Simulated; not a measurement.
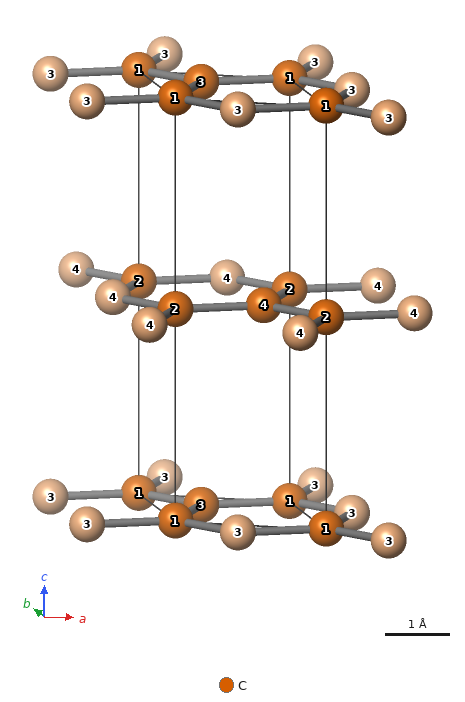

The structure as given in the input (ball-and-stick view of the cell of the calculation, seen slightly off an axis; neighbours outside the cell are drawn fainter; atoms are numbered from 1 in the order of the input).

# Single-point calculation, with input and output: C

The run: single-point calculation of C (P6₃/mmc, 4 atoms in the cell). Method and program: DFT, r2SCAN, plane waves, PAW, no spin polarisation.

The structure derives from an entry of the Crystallography Open Database. Figures and captions count atoms from 1; the log counts them from 0 in places.

Input file:
```yaml
crystal:
  lattice:
    - [2.4649634469, 0.0, 0.0]
    - [-1.2324817235, 2.1347209644, 0.0]
    - [0.0, 0.0, 6.7405387673]
  atoms:
    - { symbol: C, position: [0.0, 0.0, 0.0025000114] }
    - { symbol: C, position: [0.0, 0.0, 0.5025000114] }
    - { symbol: C, position: [0.3333333333, 0.6666666667, 0.0024999886] }
    - { symbol: C, position: [0.6666666667, 0.3333333333, 0.5024999886] }
basis:
  ecutwfc: 500
  ecutrho_ratio: 9
kpoints:
  mp_grid: { grid: [21, 21, 6] }
hamiltonian:
  xc: r2scan
scf:
  occupations: { method: gaussian, width: 0.1 }
output:
  forces: true
  eigenvalues: true
  stress: true
```

Machine: 1 thread of Arm Neoverse V2, 24 GiB of memory available, shared host.

Run as:
```bash
dft run input.yaml --threads 1 --pin off --max-ram 2560MiB --backend cpu --events-out ev --progress --plain --runs-dir out
```

What the program printed:
```
Engine: dft, aarch64-unknown-linux-gnu
Pseudopotentials: kind: paw
Pseudopotential: C, paw, valence charge 4, recommended cutoff 500 eV (meta_gga), C.paw
Functional definition: r2SCAN
  parameter k0 = 0.174
  parameter k1 = 0.065
  parameter a1 = 4.9479
  exchange = r2scan_x(k0 = k0, k1 = k1, a1 = a1)
  correlation = r2scan_c
Crystal: 4 atoms, lattice volume = 35.469 Å³
Basis set: ecut = 500 eV, 919 PW (Γ), exchange–correlation on 108×108×300 points (64 copies of the dense FFT grid, shifted against one another)
Bands: 12, of which v1, the nominal top of the filled ones, is band 8 counted from 1 (7 counted from 0)
Symmetry: 24 space group operations
Space group: P63/mmc (ITA 194), of the structure as read, at distance tolerance 3.3e-5 Å
k-points: 192 of 2646
Non-local potential: C, projectors of the file, l = 0: 2, l = 1: 2, l = 2: 1
PAW form: soft (Blöchl's): semilocal exchange-correlation on the pseudo side does not see the compensation charge
PAW frozen core: C, regenerated for the run's functional (the file was generated under x = pbe(κ = 0.804, μ = 0.2195149727645171), c = pbe(β = 0.06672455060314922))
PAW one-centre angular grid: C, 302 points (default); XC on 239 of its mesh's 2573 points in the sphere
Initial density: superposition of atomic densities (neutral atoms: chi_scale 0, normalization atom), corrected by the library's trained network
Initial wavefunctions: pseudopotential atomic-orbital guess
Functional: x = r2scan, c = r2scan; τ floored in thin density (d = 2e-4 eV/Å³)
SCF iter   1: F=—  HF=-1006.588612 eV  |F-HF|=—  |Δ(HF+E_count)|=         —  Δρ=7.59e-3  dr2=6.19e-3  dr2_τ=7.99e-1  ethr=1.77e-3  ⟨swp⟩=5.8  Hψ=13015  notcnv=0
preconditioner: auto → none  [metal: Δε(μ)=0.017 eV  Ē_g=16.600 eV  σ=0.100 eV  W_gap=0.10  n_scr=4 (ndim 8)  ℏωp=24.9 eV  f_vac=0.002  D(μ)=0.12/eV (n_scr^D=0)  sad-step TF]
SCF iter   2: F=—  HF=-1006.663085 eV  |F-HF|=—  |Δ(HF+E_count)|=   7.45e-2  Δρ=5.40e-3  dr2=3.40e-3  dr2_τ=1.43e-4  ethr=3.87e-5  ⟨swp⟩=2.0  Hψ=6144  notcnv=0
SCF iter   3: F=—  HF=-1006.663104 eV  |F-HF|=—  |Δ(HF+E_count)|=   1.87e-5  Δρ=1.55e-3  dr2=5.06e-4  dr2_τ=1.47e-4  ethr=2.12e-5  ⟨swp⟩=2.3  Hψ=3804  notcnv=0
SCF iter   4: F=—  HF=-1006.663004 eV  |F-HF|=—  |Δ(HF+E_count)|=   9.92e-5  Δρ=8.54e-4  dr2=1.08e-4  dr2_τ=9.70e-6  ethr=3.16e-6  ⟨swp⟩=2.4  Hψ=3823  notcnv=0
SCF iter   5: F=—  HF=-1006.662993 eV  |F-HF|=—  |Δ(HF+E_count)|=   1.10e-5  Δρ=1.03e-4  dr2=2.31e-6  dr2_τ=2.91e-7  ethr=6.72e-7  ⟨swp⟩=2.7  Hψ=3967  notcnv=0
SCF iter   6: F=—  HF=-1006.662993 eV  |F-HF|=—  |Δ(HF+E_count)|=   5.11e-7  Δρ=5.91e-5  dr2=4.94e-7  dr2_τ=4.64e-8  ethr=1.44e-8  ⟨swp⟩=2.1  Hψ=3788  notcnv=0
SCF iter   7: F=-1006.662993 eV  HF=-1006.662993 eV  |F-HF|=2.82e-9  |Δ(HF+E_count)|=   1.57e-8  Δρ=1.43e-5  dr2=3.00e-8  dr2_τ=1.74e-9  ethr=6.25e-10  ⟨swp⟩=3.1  Hψ=9670  notcnv=0
SCF 1 converged in 7 iterations: F = -1006.662993 eV  dr2 = 3.00e-8
  greatest PAW one-centre occupation: 0.685 electrons in one spin orbital (limit 2), on the C atom at site 1 (counted from 0), in its partial waves of l = 0
SCF converged after 7 iterations
Free energy (F): -1006.662993 eV
Harris-Foulkes:  -1006.662993 eV  (|F-HF|=2.82e-9)
Internal energy: -1006.662403 eV  (E = F + TS)
E sigma→0 (E₀):  -1006.662698 eV
Entropy (-TS):   -0.000589 eV (-0.147 meV/atom)
Fermi energy:    6.882354 eV
--- Per-component energies (eV) ---
  E_band       = -45.147382
  E_kinetic    = 362.298117
  E_local      = -611.551585  (includes V_loc(G=0)·N_el)
  E_nonlocal   = 107.478672
  E_hartree    = 185.033519
  E_xc         = -188.597059
  E_vxc        = -261.162606  (∫ρ·V_xc dr)
  E_paw        = -403.385680  (= ΣΔE_a)
  E_vpaw       = -26.854126  (= ΣTr[D̂ρ^β])
  E_aug_tail   = 0.000000  (compensation charges beyond the density's cutoff)
  E_vtau       = 14.574706  (kinetic-family band-sum trace: ∫τ·v_τ [+ j·A + Jᵃ·Aᵃ] dr)
  E_ewald      = -457.839293
  E_core_change = -0.099095  (= ΣΔE_core)
  E_smearing   = -0.000589  (= −TS)
  E_closure    = -0.000000  (closes the sum)
  Σ components = -1006.662993   (vs F -1006.662993, Δ=0.00e0)
--- Forces (eV/Å), atoms counted from 1 ---
  atom   1  C      0.00000000     0.00000000     0.00000000
  atom   2  C      0.00000000    -0.00000000     0.00000000
  atom   3  C      0.00000000    -0.00000000     0.00000000
  atom   4  C     -0.00000000     0.00000000     0.00000000
  max |Σ_I F_I| component: 1.48e-16 eV/Å
--- Stress (GPa, compression-positive) ---
       -4.810392       0.000000       0.000000
        0.000000      -4.810392       0.000000
        0.000000       0.000000       1.377834
  P = ⅓ Tr σ = -2.7477 GPa (-27.477 kbar)
--- Band table (eV; the first three rows and the last of 192) ---
  k-point 0: bands = ["-13.9951", "-13.7071", "-2.0640", "-0.0841", "3.6566", "3.6566", "3.6752", "3.6752", "11.3207", "15.5706", "15.5706", "15.6239"]
  k-point 1: bands = ["-13.9769", "-13.7276", "-1.9519", "-0.2461", "3.6579", "3.6579", "3.6740", "3.6740", "11.6715", "15.5741", "15.5741", "15.6202"]
  k-point 2: bands = ["-13.9263", "-13.7825", "-1.6345", "-0.6594", "3.6613", "3.6613", "3.6706", "3.6706", "12.6455", "15.5836", "15.5836", "15.6102"]
  k-point 191: bands = ["-6.5832", "-6.5832", "-6.5774", "-6.5774", "-4.1847", "-4.1847", "6.8896", "6.8896", "6.8979", "6.8979", "17.4322", "17.4322"]
```

Results in brief:

- outcome: converged
- space group (tolerance 0.01 Å): P6₃/mmc (194)
- electrons treated: 16
- free energy: −1006.6630 eV
- Fermi energy: 6.882 eV
- gap on the k-point mesh: none (metallic)
- pressure: −2.75 GPa
- largest force (length of the vector): under 0.001 eV/Å
- wall time: 9.1 s
- peak memory: 0.61 GiB

Notes:

Settings chosen away from the usual ones: basis.ecutrho_ratio set to 9.
